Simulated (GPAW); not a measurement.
# Bands of BN along high-symmetry lines

BN, trigonal, space group R3m (No. 160), a = 2.502 Å and c = 10.119 Å. The bands below were computed with LDA in GPAW (a plane-wave cutoff of 600 eV). Dots are the computed points. Zero is the top of the valence band.

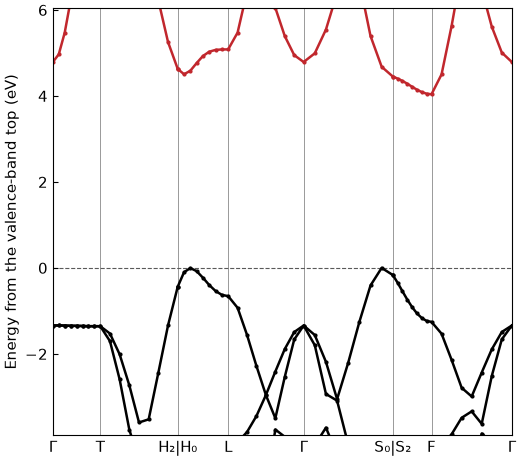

On the lines shown, the highest filled state is between S₀ and Γ (about 13 % of the way from S₀), the lowest empty one at F. The gap between them is 4.04 eV and indirect; the smallest vertical gap is 4.59 eV, between H₀ and L (about 25 % of the way from H₀). Another maximum, between H₀ and L (about 25 % of the way from H₀), lies only 4 meV lower. LDA as a rule gives too small a gap, so the measured one is probably larger.

Measured cost of this study's runs, whether or not they are used above (GPAW, LDA, BN, 2 atoms, cutoff 600 eV), all on 4 MPI ranks of Intel Xeon Platinum 8559C (Emerald Rapids), shared host:

| run | k-mesh | wall time |
| --- | --- | --- |
| SCF | 10×10×10 | 10 s |
| bands | – | 6.9 s |

Each time is that of one step. Some steps read the files of earlier runs, which need not all be listed here.
